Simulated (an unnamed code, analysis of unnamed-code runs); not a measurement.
# Migration in BPO4 (I-4): V_O hop (2.4 Å), charge +1, part 3 of 4

Wanted: path and barrier of a jump of O in BPO4 (I-4) at charge +1. The case: V_O hop (2.4 Å), in a cell of 48 host atoms with 1 O taken out.

unnamed code; plane-wave PAW DFT, PBEsol; nudged elastic band between two relaxed defect structures at fixed charge in a uniform background.

So far: Set-up; Relaxation of the start point, charge +1; Relaxation of the end point, charge +1.

### Step 4. Nudged elastic band, charge +1

5 movable images are laid between the ends on a pair-potential path, which keeps atoms from colliding in the first guess. Each image feels the true force across the path and a spring force along it. The highest image is set to climb to the top of the path.

This step: plane-wave PAW DFT, PBEsol; nudged elastic band between two relaxed defect structures at fixed charge in a uniform background.

The input, qp1_M1.neb/input.yaml:

```yaml
crystal:
  lattice:
    - [-4.37728491, 4.37728491, 6.66684129]
    - [4.37728491, -4.37728491, 6.66684129]
    - [4.37728491, 4.37728491, -6.66684129]
  atoms:
    - { symbol: B, position: [0.12846505, 0.37659442, 0.24589458] }
    - { symbol: P, position: [0.00289651, 0.00493672, 0.0044403] }
    - { symbol: O, position: [0.13646294, 0.19828172, 0.20172825] }
    - { symbol: O, position: [0.30753156, 0.00381745, 0.44244196] }
    - { symbol: O, position: [0.06863576, 0.36724194, 0.05650585] }
    - { symbol: B, position: [0.1170548, 0.37618839, 0.74542868] }
    - { symbol: P, position: [0.00028193, 0.00175719, 0.50110761] }
    - { symbol: O, position: [0.12898821, 0.19707434, 0.69765157] }
    - { symbol: O, position: [0.30965433, 0.00871308, 0.94500737] }
    - { symbol: O, position: [0.49283823, 0.42672188, 0.80352881] }
    - { symbol: O, position: [0.06109495, 0.36832718, 0.55577116] }
    - { symbol: B, position: [0.1246306, 0.87621295, 0.25103431] }
    - { symbol: P, position: [-0.00246261, 0.50029994, -0.00268006] }
    - { symbol: O, position: [0.12947515, 0.69280719, 0.19513242] }
    - { symbol: O, position: [0.31101965, 0.5111607, 0.43478229] }
    - { symbol: O, position: [0.49481879, 0.93221116, 0.30381957] }
    - { symbol: O, position: [0.06866927, 0.8728106, 0.06478098] }
    - { symbol: B, position: [0.12473228, 0.88079504, 0.75345435] }
    - { symbol: P, position: [0.00703542, 0.50444301, 0.5008446] }
    - { symbol: O, position: [0.13039688, 0.69717705, 0.70197793] }
    - { symbol: O, position: [0.29851657, 0.51132937, 0.93527974] }
    - { symbol: O, position: [0.49647873, 0.93297601, 0.80344107] }
    - { symbol: O, position: [0.07113104, 0.87281853, 0.5666067] }
    - { symbol: B, position: [0.65444763, 0.35348607, 0.22294801] }
    - { symbol: P, position: [0.49781197, -0.00644621, -0.00307761] }
    - { symbol: O, position: [0.63506048, 0.19215621, 0.19893402] }
    - { symbol: O, position: [0.80659721, 0.0029359, 0.44085357] }
    - { symbol: O, position: [1.00242276, 0.44155262, 0.30433973] }
    - { symbol: O, position: [0.53240274, 0.362526, 0.05598624] }
    - { symbol: B, position: [0.62630305, 0.37037112, 0.75522556] }
    - { symbol: P, position: [0.4996124, -0.00315416, 0.50160919] }
    - { symbol: O, position: [0.63353262, 0.1895387, 0.70231582] }
    - { symbol: O, position: [0.80939109, 0.01166905, 0.94426794] }
    - { symbol: O, position: [0.98599515, 0.43459231, 0.7949226] }
    - { symbol: O, position: [0.56307435, 0.36461109, 0.56318831] }
    - { symbol: B, position: [0.62583473, 0.87459056, 0.25487726] }
    - { symbol: P, position: [0.49003861, 0.50259931, -0.00228739] }
    - { symbol: O, position: [0.62991572, 0.68924755, 0.19940027] }
    - { symbol: O, position: [0.8030508, 0.5012524, 0.41707515] }
    - { symbol: O, position: [0.993812, 0.93482788, 0.30203516] }
    - { symbol: O, position: [0.56657984, 0.86651229, 0.06356599] }
    - { symbol: B, position: [0.6301821, 0.87788115, 0.75505656] }
    - { symbol: P, position: [0.50801389, 0.50360121, 0.51159363] }
    - { symbol: O, position: [0.64266115, 0.69713986, 0.71165526] }
    - { symbol: O, position: [0.8051424, 0.50278487, 0.94204517] }
    - { symbol: O, position: [0.99529777, 0.93878857, 0.80437345] }
    - { symbol: O, position: [0.56711082, 0.86355387, 0.56164411] }
total_charge: 1
basis:
  ecutwfc: 420
  xc_grid: 2
hamiltonian:
  xc: pbesol
kpoints:
  mp_grid: { grid: [1, 1, 1] }
magnetization:
  spin_polarized: true
  initial_magnetization: 1
  spin_locking: { lock_magnetization: hard }
scf:
  occupations: { method: fixed }
  max_iter: 80
output:
  forces: true
neb:
  images: 5
  f_tol: 0.05
  climbing: true
  initial_path: idpp
  max_iterations: 45
  order_check: false
  final_atoms:
    - { symbol: B, position: [0.11957592, 0.37269598, 0.24556234] }
    - { symbol: P, position: [-0.00148572, -0.00064644, 5.66e-05] }
[... 5 atom lines left out ...]
    - { symbol: O, position: [0.13688868, 0.19800927, 0.70526831] }
    - { symbol: O, position: [0.31104637, 0.01004559, 0.94235157] }
    - { symbol: O, position: [0.48930924, 0.42390657, 0.80164946] }
[... 10 atom lines left out ...]
    - { symbol: O, position: [0.3033684, 0.51443509, 0.94743376] }
[... 2 atom lines left out ...]
    - { symbol: B, position: [0.64694312, 0.36921373, 0.3026969] }
    - { symbol: P, position: [0.49767724, -0.00513345, -0.01085015] }
    - { symbol: O, position: [0.63776531, 0.19321474, 0.17166354] }
[... 2 atom lines left out ...]
    - { symbol: O, position: [0.49919102, 0.41591394, 0.30339959] }
[... 7 atom lines left out ...]
    - { symbol: P, position: [0.49684958, 0.50800917, 0.00616111] }
    - { symbol: O, position: [0.63590719, 0.69850815, 0.20056193] }
    - { symbol: O, position: [0.80826172, 0.50650728, 0.44453766] }
[... 3 atom lines left out ...]
    - { symbol: P, position: [0.49597943, 0.49644735, 0.50414748] }
[... 3 atom lines left out ...]
    - { symbol: O, position: [0.56559517, 0.86051457, 0.55319347] }
```

The run is started by

```console
dft run input.yaml --threads 4 --pin off --max-ram 7536MiB --backend cpu --events-out ev --progress --plain --runs-dir out
```

Numbers of over 12 decimals in the logs are rounded to 6 here.

The log of the run:

```text
[...]
Warning: neb: disabling space-group detection — the band's intermediate images generally break the endpoint symmetry, so no spatial operation reduces the k-mesh or symmetrises the density, except that a semilocal band can use its path's symmetry ahead of [...]
[...]
parallel-image band execution: 4 concurrent image workers
NEB image 0
Crystal: 47 atoms, lattice volume = 510.963 Å³
Basis set: ecut = 420 eV, 9987 PW (Γ), exchange–correlation on 128×128×128 points (8 copies of the dense FFT grid, shifted against one another)
Bands: 172, of which v1, the nominal top of the filled ones, is band 125 counted from 1 (124 counted from 0)
Symmetry: 1 space group operations
k-points: 1
[...]
Starting moments: Σ|m| = 1 μB on 47 of 47 sites
[...]
SCF iter   1: F=—  HF=-24582.278395 eV  |F-HF|=—  |Δ(HF+E_count)|=         —  Δρ=6.45e-2 (↑6.30e-2 ↓6.45e-2)  dr2=6.73e1  dr2_m=2.73e-1  M=1.000 μB ∫|m|=1.031 μB  β_m=0.30  ethr=3.10e-3  ⟨swp⟩=6.0  Hψ=1164  notcnv=0  defer=90
[...]
SCF iter  11: F=-24562.724767 eV  HF=-24562.724767 eV  |F-HF|=1.53e-8  |Δ(HF+E_count)|=   2.41e-7  Δρ=2.31e-6 (↑2.11e-6 ↓2.31e-6)  dr2=8.01e-8  dr2_m=4.00e-10  M=1.000 μB ∫|m|=1.040 μB  ethr=4.02e-11  ⟨swp⟩=5.0  Hψ=1048  notcnv=0
SCF 1 converged in 11 iterations: F = -24562.724767 eV  dr2 = 8.01e-8
[...]
NSCF: frozen V_eff on 1 k-points
NEB image 6
SCF iter   1: F=—  HF=-24582.277846 eV  |F-HF|=—  |Δ(HF+E_count)|=         —  Δρ=6.45e-2 (↑6.30e-2 ↓6.45e-2)  dr2=6.73e1  dr2_m=2.74e-1  M=1.000 μB ∫|m|=1.030 μB  β_m=0.30  ethr=3.10e-3  ⟨swp⟩=6.0  Hψ=1162  notcnv=0  defer=90
[...]
SCF iter  11: F=-24562.724670 eV  HF=-24562.724670 eV  |F-HF|=1.02e-8  |Δ(HF+E_count)|=   2.23e-7  Δρ=2.28e-6 (↑2.07e-6 ↓2.28e-6)  dr2=7.84e-8  dr2_m=3.88e-10  M=1.000 μB ∫|m|=1.040 μB  ethr=4.02e-11  ⟨swp⟩=5.0  Hψ=1048  notcnv=0
SCF 2 converged in 11 iterations: F = -24562.724670 eV  dr2 = 7.84e-8
[...]
NEB end point (image 0): max|allowed force component| = 4.859e-3 eV/Å (the criterion of neb.relax_end_points is 1.000e-2)
NEB end point (image 6): max|allowed force component| = 1.610e-2 eV/Å (the criterion of neb.relax_end_points is 1.000e-2)
NEB image 1
[...]
SCF iter   1: F=—  HF=-24581.810116 eV  |F-HF|=—  |Δ(HF+E_count)|=         —  Δρ=6.46e-2 (↑6.32e-2 ↓6.46e-2)  dr2=6.80e1  dr2_m=2.71e-1  M=1.000 μB ∫|m|=1.030 μB  β_m=0.30  ethr=3.10e-3  ⟨swp⟩=6.0  Hψ=1172  notcnv=0  defer=90
[...]
SCF iter  11: F=-24561.998575 eV  HF=-24561.998575 eV  |F-HF|=1.72e-8  |Δ(HF+E_count)|=   1.96e-7  Δρ=2.32e-6 (↑2.12e-6 ↓2.32e-6)  dr2=8.01e-8  dr2_m=3.26e-10  M=1.000 μB ∫|m|=1.041 μB  ethr=4.02e-11  ⟨swp⟩=5.0  Hψ=1047  notcnv=0
SCF 3 converged in 11 iterations: F = -24561.998575 eV  dr2 = 8.01e-8
NEB image 2
SCF iter   1: F=—  HF=-24580.809602 eV  |F-HF|=—  |Δ(HF+E_count)|=         —  Δρ=6.48e-2 (↑6.33e-2 ↓6.48e-2)  dr2=6.90e1  dr2_m=2.61e-1  M=1.000 μB ∫|m|=1.028 μB  β_m=0.30  ethr=3.10e-3  ⟨swp⟩=6.0  Hψ=1172  notcnv=0  defer=90
[...]
SCF iter  11: F=-24560.664417 eV  HF=-24560.664417 eV  |F-HF|=1.30e-7  |Δ(HF+E_count)|=   6.35e-7  Δρ=1.82e-6 (↑1.82e-6 ↓1.75e-6)  dr2=6.01e-8  dr2_m=3.11e-10  M=1.000 μB ∫|m|=1.048 μB  ethr=4.02e-11  ⟨swp⟩=4.0  Hψ=1245  notcnv=0
SCF 4 converged in 11 iterations: F = -24560.664417 eV  dr2 = 6.01e-8
NEB image 3
SCF iter   1: F=—  HF=-24579.911931 eV  |F-HF|=—  |Δ(HF+E_count)|=         —  Δρ=6.48e-2 (↑6.30e-2 ↓6.48e-2)  dr2=6.93e1  dr2_m=1.90e-1  M=1.000 μB ∫|m|=1.026 μB  β_m=0.30  ethr=3.10e-3  ⟨swp⟩=5.0  Hψ=1170  notcnv=0  defer=90
[...]
SCF iter  12: F=-24559.671928 eV  HF=-24559.671928 eV  |F-HF|=1.81e-8  |Δ(HF+E_count)|=   2.71e-7  Δρ=1.64e-6 (↑1.62e-6 ↓1.64e-6)  dr2=4.93e-8  dr2_m=4.74e-10  M=1.000 μB ∫|m|=1.112 μB  ethr=4.02e-11  ⟨swp⟩=5.0  Hψ=1001  notcnv=0
SCF 5 converged in 12 iterations: F = -24559.671928 eV  dr2 = 4.93e-8
NEB image 4
SCF iter   1: F=—  HF=-24580.006768 eV  |F-HF|=—  |Δ(HF+E_count)|=         —  Δρ=6.47e-2 (↑6.28e-2 ↓6.47e-2)  dr2=6.87e1  dr2_m=1.94e-1  M=1.000 μB ∫|m|=1.025 μB  β_m=0.30  ethr=3.10e-3  ⟨swp⟩=5.0  Hψ=1170  notcnv=0  defer=90
[...]
SCF iter  12: F=-24559.969540 eV  HF=-24559.969540 eV  |F-HF|=5.06e-9  |Δ(HF+E_count)|=   2.42e-7  Δρ=1.39e-6 (↑1.36e-6 ↓1.39e-6)  dr2=3.53e-8  dr2_m=1.80e-10  M=1.000 μB ∫|m|=1.095 μB  ethr=4.02e-11  ⟨swp⟩=5.0  Hψ=980  notcnv=0
SCF 6 converged in 12 iterations: F = -24559.969540 eV  dr2 = 3.53e-8
NEB image 5
SCF iter   1: F=—  HF=-24581.251630 eV  |F-HF|=—  |Δ(HF+E_count)|=         —  Δρ=6.45e-2 (↑6.30e-2 ↓6.45e-2)  dr2=6.78e1  dr2_m=2.66e-1  M=1.000 μB ∫|m|=1.028 μB  β_m=0.30  ethr=3.10e-3  ⟨swp⟩=6.0  Hψ=1170  notcnv=0  defer=90
[...]
SCF iter  11: F=-24561.540610 eV  HF=-24561.540609 eV  |F-HF|=8.55e-8  |Δ(HF+E_count)|=   3.53e-7  Δρ=1.50e-6 (↑1.50e-6 ↓1.46e-6)  dr2=4.38e-8  dr2_m=1.69e-10  M=1.000 μB ∫|m|=1.044 μB  ethr=4.02e-11  ⟨swp⟩=4.0  Hψ=1255  notcnv=0
SCF 7 converged in 11 iterations: F = -24561.540610 eV  dr2 = 4.38e-8
NEB iter   1: max|band force component| = 5.279e0 eV/Å  barrier→ = 3.0528 eV  barrier← = 3.0527 eV  Δτ_max = 0.1242 Å  (79 SCF iters)
  M     (μB):  +1.0000  +1.0000  +1.0000  +1.0000  +1.0000  +1.0000  +1.0000
  M_abs (μB):   1.0472   1.0479   1.0550   1.1210   1.1038   1.0504   1.0471
NEB image 1
[...]
Starting moments: Σ|m| = 1 μB on 47 of 47 sites; this step starts from the density that it was given
[...]
SCF iter   9: F=-24562.379069 eV  HF=-24562.379069 eV  |F-HF|=4.66e-9  |Δ(HF+E_count)|=   5.31e-8  Δρ=1.10e-6 (↑1.06e-6 ↓1.10e-6)  dr2=1.89e-8  dr2_m=1.32e-10  M=1.000 μB ∫|m|=1.041 μB  ethr=3.75e-11  ⟨swp⟩=3.0  Hψ=1128  notcnv=0
SCF 8 converged in 9 iterations: F = -24562.379069 eV  dr2 = 1.89e-8
NEB image 2
[...]
SCF iter   9: F=-24561.552594 eV  HF=-24561.552594 eV  |F-HF|=1.00e-8  |Δ(HF+E_count)|=   1.29e-7  Δρ=1.58e-6 (↑1.55e-6 ↓1.58e-6)  dr2=3.89e-8  dr2_m=2.99e-10  M=1.000 μB ∫|m|=1.045 μB  ethr=4.02e-11  ⟨swp⟩=5.0  Hψ=999  notcnv=0
SCF 9 converged in 9 iterations: F = -24561.552594 eV  dr2 = 3.89e-8
NEB image 3
[...]
SCF iter  10: F=-24560.389797 eV  HF=-24560.389797 eV  |F-HF|=7.28e-11  |Δ(HF+E_count)|=   7.71e-8  Δρ=7.76e-7 (↑7.56e-7 ↓7.76e-7)  dr2=9.70e-9  dr2_m=9.78e-11  M=1.000 μB ∫|m|=1.086 μB  ethr=1.60e-11  ⟨swp⟩=2.0  Hψ=990  notcnv=0
SCF 10 converged in 10 iterations: F = -24560.389797 eV  dr2 = 9.70e-9
NEB image 4
[...]
M     (μB):  +1.0000  +1.0000  +1.0000  +1.0000  +1.0000  +1.0000  +1.0000
  M_abs (μB):   1.0472   1.0476   1.0481   1.0514   1.1073   1.0486   1.0471
NEB image 0, for a test of the images' electronic states
iteration 11: the least curvature of the free energy that was read at this close is 0.852 (0.852 in the run's own bands): not negative
NEB image 4, for a test of the images' electronic states
[...]
NEB image 6, for a test of the images' electronic states
[...]
NEB image 0, for a test of the images' electronic states
[...]
SCF iter  10: F=-24562.724767 eV  HF=-24562.724767 eV  |F-HF|=2.09e-9  |Δ(HF+E_count)|=   1.11e-7  Δρ=8.51e-7 (↑8.15e-7 ↓8.51e-7)  dr2=1.23e-8  dr2_m=3.90e-11  M=1.000 μB ∫|m|=1.040 μB  ethr=2.42e-11  ⟨swp⟩=2.0  Hψ=1104  notcnv=0
SCF 63 converged in 10 iterations: F = -24562.724767 eV  dr2 = 1.23e-8
NEB image 4, for a test of the images' electronic states
[...]
SCF iter  11: F=-24560.485528 eV  HF=-24560.485528 eV  |F-HF|=6.36e-9  |Δ(HF+E_count)|=   7.44e-8  Δρ=5.07e-7 (↑5.07e-7 ↓4.43e-7)  dr2=4.39e-9  dr2_m=2.63e-10  M=1.000 μB ∫|m|=1.097 μB  ethr=2.48e-11  ⟨swp⟩=3.0  Hψ=1024  notcnv=0
SCF 64 converged in 11 iterations: F = -24560.485528 eV  dr2 = 4.39e-9
NEB image 4, for a test of the images' electronic states
[...]
SCF iter  11: F=-24560.485528 eV  HF=-24560.485528 eV  |F-HF|=2.74e-9  |Δ(HF+E_count)|=   1.45e-7  Δρ=8.13e-7 (↑7.74e-7 ↓8.13e-7)  dr2=9.93e-9  dr2_m=3.55e-10  M=1.000 μB ∫|m|=1.097 μB  ethr=2.79e-11  ⟨swp⟩=2.0  Hψ=1086  notcnv=0
SCF 65 converged in 11 iterations: F = -24560.485528 eV  dr2 = 9.93e-9
NEB image 6, for a test of the images' electronic states
[...]
SCF iter  10: F=-24562.724670 eV  HF=-24562.724670 eV  |F-HF|=4.74e-9  |Δ(HF+E_count)|=   2.75e-7  Δρ=1.49e-6 (↑1.41e-6 ↓1.49e-6)  dr2=3.50e-8  dr2_m=3.21e-10  M=1.000 μB ∫|m|=1.040 μB  ethr=4.02e-11  ⟨swp⟩=5.0  Hψ=1001  notcnv=0
SCF 66 converged in 10 iterations: F = -24562.724670 eV  dr2 = 3.50e-8
SCF converged after 7 iterations
[...]
Magnetization: 1.0000 μB (125.0000 up, 124.0000 down)
Absolute magnetization: 1.1073 μB (∫|ρ↑−ρ↓|, with the PAW one-centre terms)
[...]
Per-site moments (μB) at R_I (Å): [(-0.000240071, 0.597462), (1.5964457411925883e-5, 0.632298), (-6.929621512435664e-5, 0.599484), [... 44 left out ...]
Free energy (F): -24560.485528 eV
[...]
Internal energy: -24560.485528 eV  (E = F + TS)
E sigma→0 (E₀):  -24560.485528 eV
Fermi energy:    4.392107 (↑ 4.392107, ↓ 2.661026) eV
[...]
--- Forces (eV/Å), atoms counted from 1 ---
  atom   1  B      0.00039158     0.00383720     0.00071761
  atom   2  P     -0.00073092     0.00150675     0.00683318
  [... 6 atoms left out ...]
  atom   9  O     -0.01085953     0.00294577     0.00357288
  [... 11 atoms left out ...]
  atom  21  O      0.00713135     0.00466358    -0.00238821
  [... 2 atoms left out ...]
  atom  24  B     -0.00604788    -0.01452991     0.01417647
  atom  25  P      0.01174666    -0.02176071     0.00650169
  atom  26  O     -0.00159871     0.00916153     0.01140842
  [... 2 atoms left out ...]
  atom  29  O      0.00092642     0.00426988    -0.00509227
  [... 7 atoms left out ...]
  atom  37  P     -0.01357948    -0.01997884     0.00427425
  atom  38  O      0.00286564     0.01404391     0.00769504
  atom  39  O     -0.01108739     0.00882730    -0.01225441
  [... 3 atoms left out ...]
  atom  43  P     -0.00297159     0.00028184     0.01213729
  [... 4 atoms left out ...]
  max |Σ_I F_I| component: 3.02e-5 eV/Å
--- Band table (eV) ---
[...]
this run last wrote the band of iteration 12 to <dir>
--- NEB band (7 images, 12 band iterations, 540 SCF iterations, 42 more in tests of the images' electronic states and relaxations of end points) ---
  forward barrier  = 2.239239 eV
  backward barrier = 2.239142 eV
  climbing image's point = of an order that was not read
  energies are F+E_penalty+E_count in eV, relative to image 0
  image     s (Å)  Δ vs image 0  max|band force component| (eV/Å)     M (μB)  M_abs (μB)
      0    0.0000      0.000000                                 —    +1.0000      1.0472
      1    0.5486      0.051981                          2.282e-2    +1.0000      1.0476
      2    1.0973      0.192714                          4.643e-2    +1.0000      1.0481
      3    1.6459      0.750454                          2.728e-2    +1.0000      1.0514
  *   4    2.1945      2.239239                          2.907e-2    +1.0000      1.1073
      5    2.9152      0.266111                          2.289e-2    +1.0000      1.0486
      6    3.6360      0.000097                                 —    +1.0000      1.0471
  climbing-image geometry (image 4):
  cell:  # Å, volume = 510.9633 Å³
    - [-4.37728491, 4.37728491, 6.66684129]
    - [4.37728491, -4.37728491, 6.66684129]
    - [4.37728491, 4.37728491, -6.66684129]
  atoms:
    - { symbol: B, position: [0.119207, 0.372896, 0.230318] }
    - { symbol: P, position: [0.005990, 0.001378, -0.001645] }
    - { symbol: O, position: [0.135045, 0.197444, 0.191954] }
    - { symbol: O, position: [0.307083, 0.000363, 0.440622] }
    - { symbol: O, position: [0.042701, 0.358959, 0.035122] }
    - { symbol: B, position: [0.116178, 0.377525, 0.751046] }
    - { symbol: P, position: [0.003311, 0.003718, 0.503847] }
    - { symbol: O, position: [0.130094, 0.199215, 0.704919] }
    - { symbol: O, position: [0.319359, 0.010126, 0.944975] }
    - { symbol: O, position: [0.497074, 0.403358, 0.838685] }
    - { symbol: O, position: [0.078691, 0.371533, 0.568813] }
    - { symbol: B, position: [0.122722, 0.876082, 0.249141] }
    - { symbol: P, position: [-0.017215, 0.499176, -0.014168] }
    - { symbol: O, position: [0.118168, 0.689346, 0.186648] }
    - { symbol: O, position: [0.301599, 0.511392, 0.402175] }
    - { symbol: O, position: [0.495243, 0.940689, 0.303203] }
    - { symbol: O, position: [0.072054, 0.873539, 0.065337] }
    - { symbol: B, position: [0.135066, 0.879397, 0.752919] }
    - { symbol: P, position: [0.018347, 0.502888, 0.507000] }
    - { symbol: O, position: [0.145569, 0.696745, 0.702011] }
    - { symbol: O, position: [0.292486, 0.516862, 0.953487] }
    - { symbol: O, position: [0.501694, 0.923793, 0.798842] }
    - { symbol: O, position: [0.077403, 0.872980, 0.565352] }
    - { symbol: B, position: [0.652902, 0.369499, 0.281566] }
    - { symbol: P, position: [0.507428, -0.007376, -0.002750] }
    - { symbol: O, position: [0.650467, 0.188896, 0.191488] }
    - { symbol: O, position: [0.809741, 0.004338, 0.444744] }
    - { symbol: O, position: [1.003337, 0.437730, 0.304445] }
    - { symbol: O, position: [0.501768, 0.430197, 0.228343] }
    - { symbol: B, position: [0.615899, 0.369894, 0.765262] }
    - { symbol: P, position: [0.499072, -0.002223, 0.498568] }
    - { symbol: O, position: [0.634116, 0.189686, 0.699809] }
    - { symbol: O, position: [0.810627, 0.002181, 0.931970] }
    - { symbol: O, position: [0.974234, 0.432542, 0.783954] }
    - { symbol: O, position: [0.521802, 0.370794, 0.568149] }
    - { symbol: B, position: [0.627822, 0.878787, 0.258494] }
    - { symbol: P, position: [0.487957, 0.506402, 0.034508] }
    - { symbol: O, position: [0.629602, 0.695508, 0.213225] }
    - { symbol: O, position: [0.819775, 0.503743, 0.440184] }
    - { symbol: O, position: [0.995592, 0.941354, 0.304937] }
    - { symbol: O, position: [0.573675, 0.866119, 0.066498] }
    - { symbol: B, position: [0.631345, 0.870942, 0.743548] }
    - { symbol: P, position: [0.495649, 0.496118, 0.497185] }
    - { symbol: O, position: [0.638678, 0.684897, 0.686849] }
    - { symbol: O, position: [0.791522, 0.507999, 0.933537] }
    - { symbol: O, position: [1.003614, 0.932816, 0.801299] }
    - { symbol: O, position: [0.567268, 0.862713, 0.553996] }
```

Elapsed: 6.5 min, on 4 threads of Arm Neoverse V2, shared host; peak memory 2.6 GiB.

The path, image by image:

```csv
image,path (Å),energy (eV),"O29: x, y, z (Å)"
0,0.000,0.0000,"-0.499, 0.989, 5.593"
1,0.549,0.0520,"-0.273, 0.996, 5.409"
2,1.097,0.1927,"0.011, 1.026, 5.249"
3,1.646,0.7505,"0.393, 1.112, 5.054"
4,2.195,2.2392,"0.686, 1.313, 4.691"
5,2.915,0.2661,"0.922, 1.666, 4.220"
6,3.636,0.0001,"0.964, 1.693, 4.078"
```

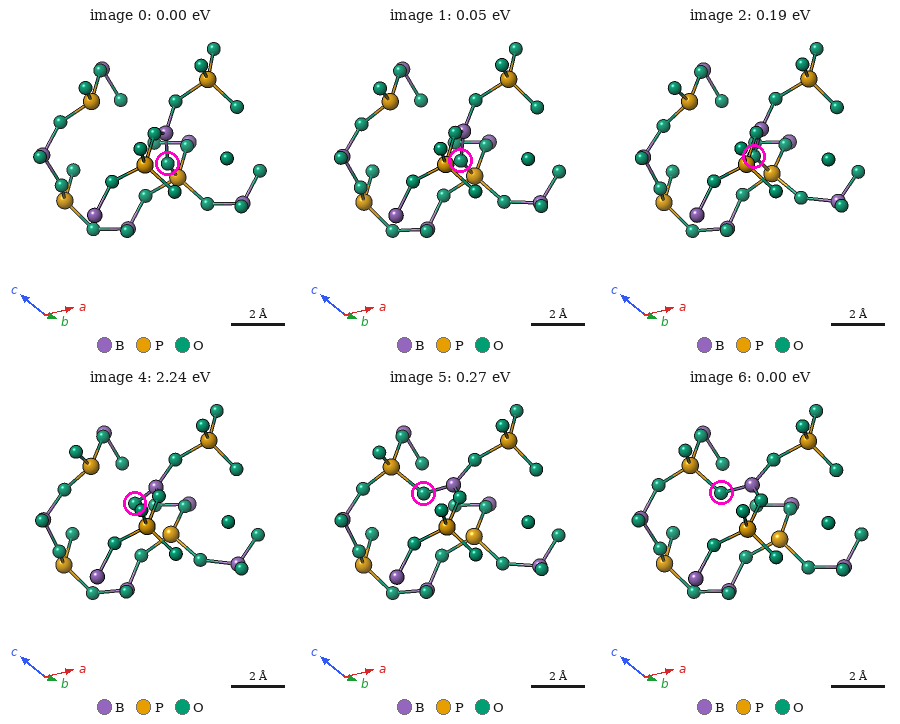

Images along the path; O29 is ringed. Bonds to atoms that aren't drawn are left out.

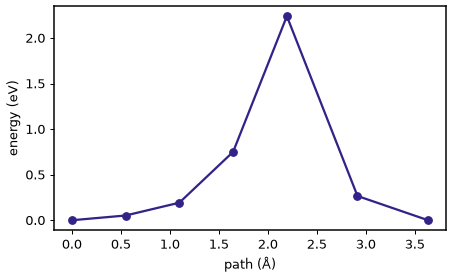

Energy along the path.

This step gave:

```yaml
free_energy: -24560.4855 eV
total_moment: 1 μB
integral_of_the_absolute_spin_density: 1.107 μB
spin_contamination: 0.005108
barrier_forward: 2.239 eV
barrier_backward: 2.239 eV
end_less_start: 9.73e-5 eV
hop_length: 2.220 Å
```

(Continued in part 4 of 4.)

[Logs are printed without paths, hosts, clocks, repeated set-up lines and the standing remarks that a program may print on its own settings, such as how far it seeks lower states.]

[Hosts, paths, dates, database ids (printed as entryN), source tags and the programs' standing remarks are cut or masked in the printed files.]
